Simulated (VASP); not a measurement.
# GaCo: formation energy of a vacancy on the Ga site, part 5 of 5

How easily does a vacancy on the Ga site form in GaCo? The host is relaxed first, then a supercell is run with and without the defect. The start is a cell from a database of measured crystal structures.

VASP 6.6.1, plane waves and PAW; the level of theory is named at each step.

Still holding for the runs below: The magnetic state follows from one typed start and may not be the lowest.

So far. Step 6 (Reference Co): The run ended after 9 ionic steps, 0.054 eV below its first step, once forces and stress met EDIFFG = -0.02. Step 6 (Reference Co): Energy at zero smearing: -34.44608 eV.

**7. Relaxing the defect**

This step: SCAN, spin-polarised from a ferromagnetic start; plane waves and PAW (Ga, Co) (VASP 6.6.1).

System of this step: Ga15Co16. The cell holds 31 atoms: 15 Ga and 16 Co. Cell: a = 8.005 Å, b = 8.005 Å, c = 8.005 Å, α = 60.0°, β = 60.0°, γ = 60.0°. It derives from GaCo. Nearest the centre at fractional (0.125, 0.125, 0.125): Co16 at 2.45 Å, Co26 at 2.45 Å, Co25 at 2.45 Å, Co23 at 2.45 Å, Co20 at 2.45 Å, Co19 at 2.45 Å, Co18 at 2.45 Å, Co17 at 2.45 Å.

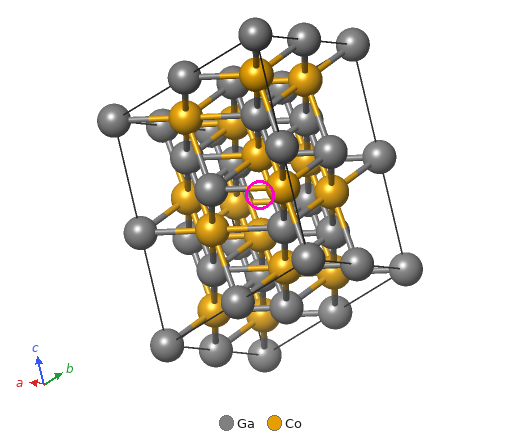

The cell of this step (gallium grey, cobalt orange). A ring marks the centre wherever it is empty. Some periodic images of atoms are drawn too.

The host is treated as a metal, since its gap is under 0.3 eV or closed. The run keeps 48 symmetry operations, which cuts the number of k-points but bars distortions that break them. The atoms relax at the host's fixed cell.

Input file INCAR:

```
SYSTEM = Ga15Co16
PREC = Normal
ENCUT = 300
EDIFF = 1E-05
NELM = 120
ISMEAR = 1
SIGMA = 0.2
LREAL = Auto
ALGO = Normal
METAGGA = SCAN
LASPH = .TRUE.
NBANDS = 135
ISPIN = 2
MAGMOM = 0 0 0 0 0 0 0 0 0 0 0 0 0 0 0 2 2 2 2 2 2 2 2 2 2 2 2 2 2 2 2
LMAXMIX = 4
LORBIT = 11
LWAVE = .FALSE.
LCHARG = .TRUE.
KPAR = 4
IBRION = 2
NSW = 50
ISIF = 2
EDIFFG = -0.03
POTIM = 0.4
MAXMIX = 40
ISYM = 2
```

Input file POSCAR:

```
Ga15Co16
1.0
    0.0000000000      5.6605887030      5.6605887030
    5.6605887030      0.0000000000      5.6605887030
    5.6605887030      5.6605887030      0.0000000000
Ga Co
15 16
Direct
    0.6250000000      0.1250000000      0.1250000000
    0.1250000000      0.6250000000      0.1250000000
    0.1250000000      0.1250000000      0.6250000000
    0.3750000000      0.3750000000      0.3750000000
    0.6250000000      0.6250000000      0.1250000000
    0.6250000000      0.1250000000      0.6250000000
    0.8750000000      0.3750000000      0.3750000000
    0.1250000000      0.6250000000      0.6250000000
    0.3750000000      0.8750000000      0.3750000000
    0.3750000000      0.3750000000      0.8750000000
    0.6250000000      0.6250000000      0.6250000000
    0.8750000000      0.8750000000      0.3750000000
    0.8750000000      0.3750000000      0.8750000000
    0.3750000000      0.8750000000      0.8750000000
    0.8750000000      0.8750000000      0.8750000000
    0.0000000000      0.0000000000      0.0000000000
    0.5000000000      0.0000000000      0.0000000000
    0.0000000000      0.5000000000      0.0000000000
    0.0000000000      0.0000000000      0.5000000000
    0.2500000000      0.2500000000      0.2500000000
    0.5000000000      0.5000000000      0.0000000000
    0.5000000000      0.0000000000      0.5000000000
    0.7500000000      0.2500000000      0.2500000000
    0.0000000000      0.5000000000      0.5000000000
    0.2500000000      0.7500000000      0.2500000000
    0.2500000000      0.2500000000      0.7500000000
    0.5000000000      0.5000000000      0.5000000000
    0.7500000000      0.7500000000      0.2500000000
    0.7500000000      0.2500000000      0.7500000000
    0.2500000000      0.7500000000      0.7500000000
    0.7500000000      0.7500000000      0.7500000000
```

Input file KPOINTS:

```
Automatic mesh
0
Gamma
4 4 4
0 0 0
```

PAW data sets: Ga and Co (PBE family, release 64).

Command:

```sh
> mpirun -np 4 vasp_std
```

The log of the run:

```text
[banner, memory and clock lines left out]
running    4 mpi-ranks, on    1 nodes
 distrk:  each k-point on    1 cores,    4 groups
 distr:  one band on    1 cores,    1 groups

 POSCAR found type information on POSCAR GaCo
 POSCAR found :  2 types and      31 ions
 [... a notice as in an earlier step ...]

 LDA part: xc-table for (None), standard interpolation
 POSCAR, INCAR and KPOINTS ok, starting setup
 FFT: planning ... GRIDC
 FFT: planning ... GRID_SOFT
 FFT: planning ... GRID
 WAVECAR not read
 entering main loop
       N       E                     dE             d eps       ncg     rms          rms(c)
DAV:   1     0.811201645865E+03    0.81120E+03   -0.54606E+04  4320   0.106E+03
DAV:   2    -0.432339004022E+03   -0.12435E+04   -0.11705E+04  4334   0.300E+02
DAV:   3    -0.552336184267E+03   -0.12000E+03   -0.10691E+03  4566   0.112E+02
DAV:   4    -0.557344512629E+03   -0.50083E+01   -0.48679E+01  5152   0.231E+01
DAV:   5    -0.557480528658E+03   -0.13602E+00   -0.13567E+00  5834   0.315E+00    0.495E+01
DAV:   6    -0.570144566444E+03   -0.12664E+02   -0.41320E+02  5273   0.142E+02    0.748E+01
DAV:   7    -0.535692143390E+03    0.34452E+02   -0.14280E+02  5291   0.112E+02    0.405E+01
DAV:   8    -0.526489028867E+03    0.92031E+01   -0.38986E+01  5884   0.679E+01    0.256E+01
DAV:   9    -0.524920564893E+03    0.15685E+01   -0.12992E+01  5652   0.337E+01    0.895E+00
DAV:  10    -0.526025013977E+03   -0.11044E+01   -0.31682E+00  4844   0.123E+01    0.587E+00
DAV:  11    -0.526379973594E+03   -0.35496E+00   -0.81995E-01  5579   0.749E+00    0.229E+00
DAV:  12    -0.526570466503E+03   -0.19049E+00   -0.22274E-01  5618   0.352E+00    0.176E+00
DAV:  13    -0.526656845472E+03   -0.86379E-01   -0.83142E-02  5849   0.176E+00    0.125E+00
DAV:  14    -0.526724046109E+03   -0.67201E-01   -0.86656E-02  5754   0.196E+00    0.752E-01
DAV:  15    -0.526751852895E+03   -0.27807E-01   -0.59959E-02  6032   0.178E+00    0.435E-01
DAV:  16    -0.526762850655E+03   -0.10998E-01   -0.26250E-02  5570   0.923E-01    0.325E-01
DAV:  17    -0.526767072767E+03   -0.42221E-02   -0.75109E-03  5441   0.562E-01    0.180E-01
DAV:  18    -0.526768298785E+03   -0.12260E-02   -0.38847E-03  5257   0.302E-01    0.908E-02
DAV:  19    -0.526768732555E+03   -0.43377E-03   -0.77239E-04  5688   0.169E-01    0.350E-02
DAV:  20    -0.526768831650E+03   -0.99096E-04   -0.28619E-04  4595   0.752E-02    0.180E-02
DAV:  21    -0.526768847224E+03   -0.15573E-04   -0.17004E-05  2918   0.206E-02    0.101E-02
DAV:  22    -0.526768849764E+03   -0.25408E-05   -0.55592E-06  2486   0.184E-02
   1 F= -.52676885E+03 E0= -.52677725E+03  d E =-.526769E+03  mag=     0.1078
 curvature:   0.00 expect dE= 0.000E+00 dE for cont linesearch  0.000E+00
 trial: gam= 0.00000 g(F)=  0.141E+00 g(S)=  0.000E+00 ort = 0.000E+00 (trialstep = 0.100E+01)
 search vector abs. value=  0.141E+00
 bond charge predicted
       N       E                     dE             d eps       ncg     rms          rms(c)
DAV:   1    -0.526883099737E+03   -0.11425E+00   -0.88966E-01  4632   0.283E+00    0.734E-01
DAV:   2    -0.526883836433E+03   -0.73670E-03   -0.83679E-02  5283   0.187E+00    0.287E-01
DAV:   3    -0.526884416679E+03   -0.58025E-03   -0.59047E-03  4865   0.578E-01    0.165E-01
DAV:   4    -0.526884615593E+03   -0.19891E-03   -0.69436E-04  4929   0.151E-01    0.909E-02
DAV:   5    -0.526884778341E+03   -0.16275E-03   -0.58188E-04  6320   0.189E-01    0.430E-02
DAV:   6    -0.526884770796E+03    0.75445E-05   -0.16874E-04  4715   0.718E-02    0.294E-02
DAV:   7    -0.526884820975E+03   -0.50178E-04   -0.11872E-04  5633   0.956E-02    0.246E-02
DAV:   8    -0.526884807283E+03    0.13692E-04   -0.31973E-05  3691   0.424E-02    0.175E-02
DAV:   9    -0.526884821019E+03   -0.13736E-04   -0.69161E-06  2487   0.213E-02    0.171E-02
DAV:  10    -0.526884826718E+03   -0.56990E-05   -0.52492E-06  2471   0.117E-02
   2 F= -.52688483E+03 E0= -.52689282E+03  d E =-.115977E+00  mag=     0.0814
[...]
3 F= -.52696462E+03 E0= -.52697227E+03  d E =-.195766E+00  mag=     0.0123
[...]
4 F= -.52696486E+03 E0= -.52697250E+03  d E =-.196015E+00  mag=     0.0109
[...]
5 F= -.52697567E+03 E0= -.52698342E+03  d E =-.108101E-01  mag=     0.0261
[...]
6 F= -.52697956E+03 E0= -.52698745E+03  d E =-.146930E-01  mag=     0.0597
[...]
7 F= -.52697961E+03 E0= -.52698749E+03  d E =-.147441E-01  mag=     0.0687
 curvature:  -1.25 expect dE=-0.140E-02 dE for cont linesearch -0.231E-06
 trial: gam= 0.11403 g(F)=  0.112E-02 g(S)=  0.000E+00 ort =-0.444E-04 (trialstep = 0.162E+01)
 search vector abs. value=  0.124E-02
 bond charge predicted
       N       E                     dE             d eps       ncg     rms          rms(c)
DAV:   1    -0.526979992318E+03   -0.37862E-03   -0.51852E-01  4320   0.171E+00    0.127E-01
DAV:   2    -0.526980161152E+03   -0.16883E-03   -0.12231E-02  6068   0.656E-01    0.235E-01
DAV:   3    -0.526980897419E+03   -0.73627E-03   -0.24168E-03  5671   0.372E-01    0.112E-01
DAV:   4    -0.526980791994E+03    0.10542E-03   -0.45975E-04  5992   0.136E-01    0.876E-02
DAV:   5    -0.526980839938E+03   -0.47944E-04   -0.13871E-04  6178   0.718E-02    0.733E-02
DAV:   6    -0.526980855869E+03   -0.15930E-04   -0.52881E-05  4349   0.466E-02    0.766E-02
DAV:   7    -0.526980836916E+03    0.18953E-04   -0.49787E-06  2384   0.303E-02    0.740E-02
DAV:   8    -0.526980826322E+03    0.10594E-04   -0.44939E-06  2371   0.116E-02    0.712E-02
DAV:   9    -0.526980820042E+03    0.62807E-05   -0.28562E-06  2349   0.200E-02
   8 F= -.52698082E+03 E0= -.52698853E+03  d E =-.121117E-02  mag=     0.0769
 trial-energy change:   -0.001211  1 .order   -0.001065   -0.001795   -0.000336
 step:   1.8382(harm=  1.9891)  dis= 0.00206  next Energy=  -526.980843 (dE=-0.123E-02)
 reached required accuracy - stopping structural energy minimisation
```

Elapsed: 14 min, on 4 MPI ranks of AMD EPYC 9R45, shared host; peak memory 1.8 GiB; 54 min of CPU time.

OUTCAR, selected parts (step 7):

```text
   k-points           NKPTS =      8   k-points in BZ     NKDIM =      8   number of bands    NBANDS=    135

   NELECT =     189.0000    total number of electrons

 E-fermi :   7.3793

 spin component 1
 k-point     1 :       0.0000    0.0000    0.0000
  band No.  band energies     occupation
    ...
     89       6.5139      1.00000
     90       6.5246      1.00000
     91       6.5248      1.00000
     92       6.5255      1.00000
     93       6.5720      1.00000
     94       7.4110      0.36790
     95       7.4112      0.36689
     96       7.4118      0.36469
     97       7.4554      0.20233
     98       7.4564      0.19922
    ...

 k-point     2 :       0.2500    0.0000    0.0000
  band No.  band energies     occupation
    ...
     91       6.4666      1.00000
     92       6.4673      1.00000
     93       6.5265      1.00000
     94       7.2616      0.91487
     95       7.2625      0.91280
     96       7.5204      0.03815
     97       7.5610     -0.01283
     98       7.5614     -0.01317
     99       7.8704     -0.00141
    100       7.8706     -0.00140
    ...

  Total       -5.8061056     -5.8061056     -5.8061056     -0.0000000     -0.0000000     -0.0000000
  in kB      -25.6437019    -25.6437019    -25.6437019     -0.0000000     -0.0000000     -0.0000000
  external PRESSURE =     -25.6437019 kB  Pullay stress =       0.0000000 kB

 POSITION                                       TOTAL-FORCE (eV/Angst)
 -----------------------------------------------------------------------------------
      1.41515      4.24544      4.24544         0.000000     -0.000000      0.000000
      4.24544      1.41515      4.24544         0.000000     -0.000000      0.000000
      4.24544      4.24544      1.41515         0.000000     -0.000000      0.000000
      4.24544      4.24544      4.24544         0.000000     -0.000000      0.000000
      4.24544      4.24544      7.07574         0.000000     -0.000000      0.000000
      4.24544      7.07574      4.24544         0.000000     -0.000000      0.000000
      4.15758      7.07574      7.07574        -0.005622     -0.000000      0.000000
      7.07574      4.24544      4.24544         0.000000     -0.000000      0.000000
      7.07574      4.15758      7.07574         0.000000     -0.005622      0.000000
      7.07574      7.07574      4.15758         0.000000     -0.000000     -0.005622
      7.07574      7.07574      7.07574         0.000000     -0.000000      0.000000
      7.07574      7.07574      9.99389         0.000000     -0.000000      0.005622
      7.07574      9.99389      7.07574         0.000000      0.005622      0.000000
      9.99389      7.07574      7.07574         0.005622     -0.000000      0.000000
      9.90603      9.90603      9.90603         0.000000     -0.000000      0.000000
     11.30973     11.30973     11.30973        -0.010636     -0.010636     -0.010636
     11.30973      8.50233      8.50233        -0.010636      0.010636      0.010636
      8.50233     11.30973      8.50233         0.010636     -0.010636      0.010636
      8.50233      8.50233     11.30973         0.010636      0.010636     -0.010636
      2.84174      2.84174      2.84174         0.010636      0.010636      0.010636
      8.48097      8.48097      5.67050        -0.004416     -0.004416      0.004416
      8.48097      5.67050      8.48097        -0.004416      0.004416     -0.004416
      2.84174      5.64914      5.64914         0.010636     -0.010636     -0.010636
      5.67050      8.48097      8.48097         0.004416     -0.004416     -0.004416
[...]
-----------------------------------------------------------------------------------
    total drift:                                0.000000      0.000000      0.000000

  FREE ENERGIE OF THE ION-ELECTRON SYSTEM (eV)
  ---------------------------------------------------
  free  energy   TOTEN  =      -526.9808200415 eV

  energy  without entropy=     -527.0039406084  energy(sigma->0) =     -526.98852690

 magnetization (x)
# of ion       s       p       d       tot
------------------------------------------
    1       -0.000  -0.001  -0.000  -0.001
    2       -0.000  -0.001  -0.000  -0.001
    3       -0.000  -0.001  -0.000  -0.001
    4       -0.000  -0.000  -0.001  -0.001
    5       -0.000  -0.001  -0.000  -0.001
    6       -0.000  -0.001  -0.000  -0.001
    7       -0.000  -0.004  -0.001  -0.004
    8       -0.000  -0.001  -0.000  -0.001
    9       -0.000  -0.004  -0.001  -0.004
   10       -0.000  -0.004  -0.001  -0.004
   11        0.000   0.007   0.004   0.012
   12       -0.000  -0.004  -0.001  -0.004
   13       -0.000  -0.004  -0.001  -0.004
   14       -0.000  -0.004  -0.001  -0.004
   15       -0.000  -0.000  -0.001  -0.001
   16        0.001   0.002   0.129   0.132
   17        0.001   0.002   0.129   0.132
   18        0.001   0.002   0.129   0.132
   19        0.001   0.002   0.129   0.132
   20        0.001   0.002   0.129   0.132
   21       -0.001  -0.003  -0.114  -0.118
   22       -0.001  -0.003  -0.114  -0.118
   23        0.001   0.002   0.129   0.132
[...]
--------------------------------------------------
tot         -0.008  -0.026   0.119   0.085

[... 6 parts as in an earlier step ...]

[... 16 further parts left out ...]
```

The steps of the relaxation:

| step | energy less that of the first step (eV) | largest force (eV/Å) |
| --- | --- | --- |
| 1 | 0.0000 | 0.7733 |
| 2 | -0.1160 | 0.4955 |
| 3 | -0.1958 | 0.1446 |
| 4 | -0.1960 | 0.1496 |
| 5 | -0.2068 | 0.0843 |
| 6 | -0.2107 | 0.0391 |
| 7 | -0.2108 | 0.0500 |
| 8 | -0.2120 | 0.0184 |

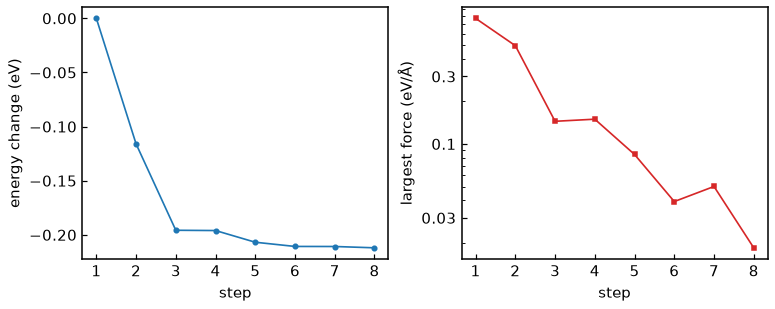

Energy and largest force along the relaxation.

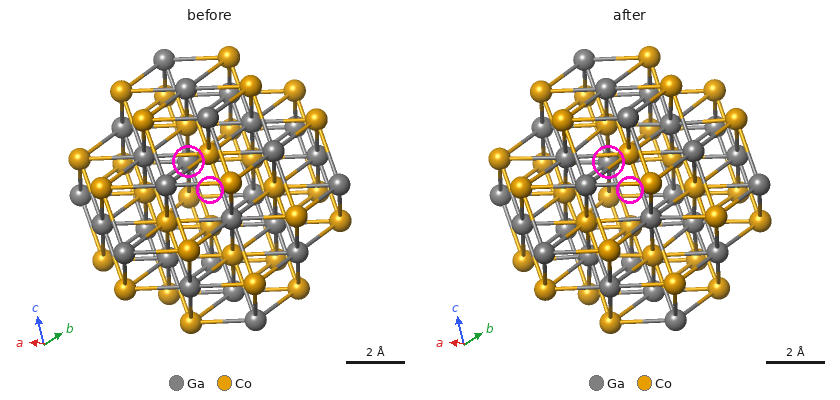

Before and after: the atoms that start within 5 Å of the centre. Ga12, which moves most, is ringed if it is among them. A ring with no atom in it marks the empty centre.

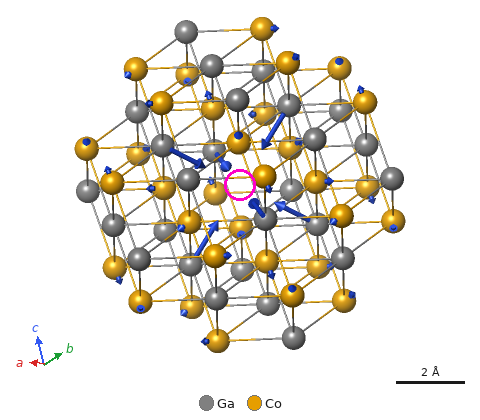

Displacements in the relaxation near the centre, exaggerated; the longest in the cell stands for 0.09 Å. A ring marks the centre wherever it is empty.

The atoms that moved most (Å):

| atom | dx | dy | dz | length |
| --- | --- | --- | --- | --- |
| Ga13 | 0.000 | 0.088 | 0.000 | 0.088 |
| Ga14 | 0.088 | 0.000 | 0.000 | 0.088 |
| Ga12 | 0.000 | 0.000 | 0.088 | 0.088 |
| Ga7 | -0.088 | 0.000 | 0.000 | 0.088 |
| Ga9 | 0.000 | -0.088 | 0.000 | 0.088 |
| Ga10 | 0.000 | 0.000 | -0.088 | 0.088 |
| Co16 | -0.011 | -0.011 | -0.011 | 0.020 |
| Co23 | 0.011 | -0.011 | -0.011 | 0.020 |

Final coordinates:

```cif
data_structure
_symmetry_space_group_name_H-M 'P 1'
_symmetry_Int_Tables_number 1
_cell_length_a 8.0053
_cell_length_b 8.0053
_cell_length_c 8.0053
_cell_angle_alpha 60.000
_cell_angle_beta 60.000
_cell_angle_gamma 60.000
_cell_volume 362.76
loop_
_atom_site_label
_atom_site_type_symbol
_atom_site_fract_x
_atom_site_fract_y
_atom_site_fract_z
_atom_site_occupancy
Ga1 Ga 0.62500 0.12500 0.12500 1
Ga2 Ga 0.12500 0.62500 0.12500 1
Ga3 Ga 0.12500 0.12500 0.62500 1
Ga4 Ga 0.37500 0.37500 0.37500 1
Ga5 Ga 0.62500 0.62500 0.12500 1
Ga6 Ga 0.62500 0.12500 0.62500 1
Ga7 Ga 0.88276 0.36724 0.36724 1
Ga8 Ga 0.12500 0.62500 0.62500 1
Ga9 Ga 0.36724 0.88276 0.36724 1
Ga10 Ga 0.36724 0.36724 0.88276 1
Ga11 Ga 0.62500 0.62500 0.62500 1
Ga12 Ga 0.88276 0.88276 0.36724 1
Ga13 Ga 0.88276 0.36724 0.88276 1
Ga14 Ga 0.36724 0.88276 0.88276 1
Ga15 Ga 0.87500 0.87500 0.87500 1
Co16 Co 0.99899 0.99899 0.99899 1
Co17 Co 0.50303 0.99899 0.99899 1
Co18 Co 0.99899 0.50303 0.99899 1
Co19 Co 0.99899 0.99899 0.50303 1
Co20 Co 0.25101 0.25101 0.25101 1
Co21 Co 0.50088 0.50088 0.99737 1
Co22 Co 0.50088 0.99737 0.50088 1
Co23 Co 0.74697 0.25101 0.25101 1
Co24 Co 0.99737 0.50088 0.50088 1
Co25 Co 0.25101 0.74697 0.25101 1
Co26 Co 0.25101 0.25101 0.74697 1
Co27 Co 0.50088 0.50088 0.50088 1
Co28 Co 0.74912 0.74912 0.25263 1
Co29 Co 0.74912 0.25263 0.74912 1
Co30 Co 0.25263 0.74912 0.74912 1
Co31 Co 0.74912 0.74912 0.74912 1
```

Numbers from this step:

```yaml
electronic_steps: 68
electrons: 189
free_energy_toten: -526.9808 eV
energy_at_zero_smearing: -526.9885 eV
fermi_energy: 7.379 eV
moment_of_the_cell_from_the_last_line_of_the_log: 0.08 μB
```

Spin moment in the PAW sphere by element, in μB:

| element | atoms | mean | spread (r.m.s.) | least | largest |
| --- | --- | --- | --- | --- | --- |
| Ga | 15 | -0.001 | 0.004 | -0.004 | 0.012 |
| Co | 16 | 0.007 | 0.125 | -0.118 | 0.132 |

The atoms nearest the centre:

| atom | distance (Å) | spin moment in the PAW sphere (μB) |
| --- | --- | --- |
| Co25 | 2.47 | 0.132 |
| Co23 | 2.47 | 0.132 |
| Co26 | 2.47 | 0.132 |
| Co17 | 2.47 | 0.132 |
| Co20 | 2.47 | 0.132 |
| Co18 | 2.47 | 0.132 |
| Co19 | 2.47 | 0.132 |
| Co16 | 2.47 | 0.132 |
| Ga12 | 2.74 | -0.004 |
| Ga14 | 2.74 | -0.004 |
| Ga13 | 2.74 | -0.004 |
| Ga10 | 2.74 | -0.004 |
| Ga9 | 2.74 | -0.004 |
| Ga7 | 2.74 | -0.004 |

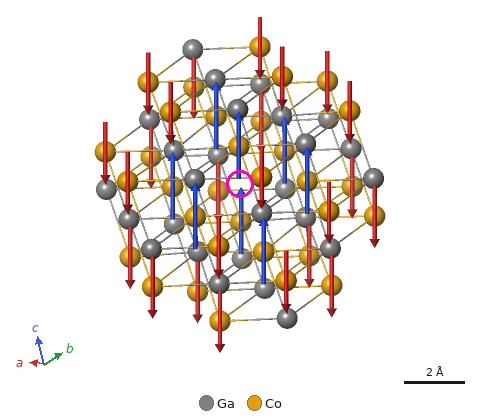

Spin moment in the PAW sphere as arrows, the longest 0.132 μB. Up and down stand for the sign. Atoms within 5 Å of the centre. A ring marks the centre wherever it is empty. Arrows give size and sign along the axis of quantisation, drawn up and down the page. The two directions have two colours.

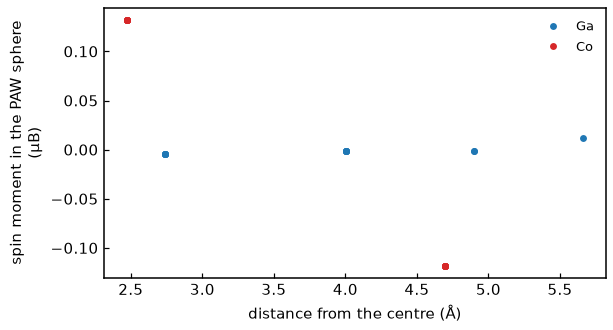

Spin moment in the PAW sphere against distance from the centre.

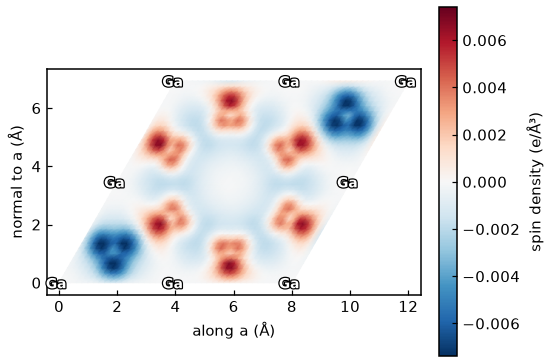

Spin density in the ac plane at fractional y = 0.125, through the centre, with atoms of Ga within 0.45 Å of it.

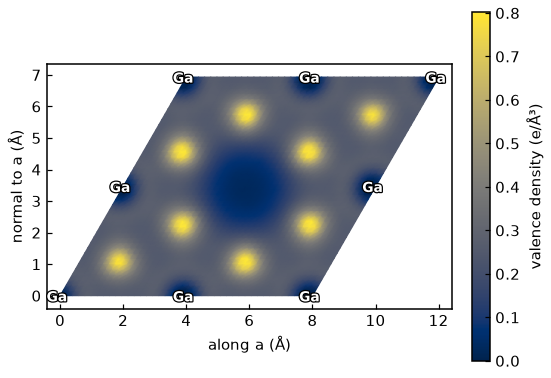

Valence density in the ac plane at fractional y = 0.125, through the centre, with atoms of Ga within 0.45 Å of it. It is the smooth field of the valence electrons, not physical close to the nuclei.

The run ended after 8 ionic steps, 0.212 eV below its first step, once the forces on the free atoms met EDIFFG = -0.03.

The 8 first neighbours (Co) lie 2.45 Å from the site in the perfect crystal and 2.47 Å on average after the relaxation (+0.8 %).

**8. Putting the energies together**

This step: point defect, SCAN; plane waves and PAW (VASP 6.6.1).

Derived from the runs above.

Numbers from this step:

| Quantity | Value |
| --- | --- |
| formation energy of the neutral defect | 1.836 eV |
| host formation enthalpy | -0.2538 eV/atom |

Formation energy:

| formation energy (eV) | largest move (Å) |
| --- | --- |
| 1.836 | 0.08786 |

E_f is E(defect cell) less E(perfect cell), corrected for the atoms exchanged with their references.

References, in eV an atom: Ga -16.342 (crystal Cmce) and Co -17.223 (crystal P6_3/mmc). They were run at the supercell's cutoff and functional, without U, and count both elements from their own phases.

**9. Outcome**

* formation energy at charge 0: 1.836 eV
* host formation enthalpy: -0.254 eV/atom

What this shows: A vacancy on the Ga site costs 1.84 eV, with every exchanged atom at the energy of its element. The 8 first neighbours (Co) lie 2.45 Å from the site in the perfect crystal and 2.47 Å on average after the relaxation (+0.8 %). The cell's moment changes from 6.2 to 0.1 μB, so the energy holds a change of the magnetic state beyond the defect. With metallic smearing the value can move by tenths of an eV with the k mesh. The supercell of 32 atoms is small, so interactions between images remain.

[Lines on the potential files, build, host, timing and source positions are cut from VASP's logs without a mark.]

[Logs are printed without paths, hosts, clocks, repeated set-up lines and the standing remarks that a program may print on its own settings, such as how far it seeks lower states.]

[Hosts, paths, dates, database ids (printed as entryN), source tags and the programs' standing remarks are cut or masked in the printed files.]

[Runs that stopped without an error message from VASP are left out.]

[In band tables of VASP the shares of atoms and orbitals are scaled to a sum of 1 inside the atoms' spheres.]
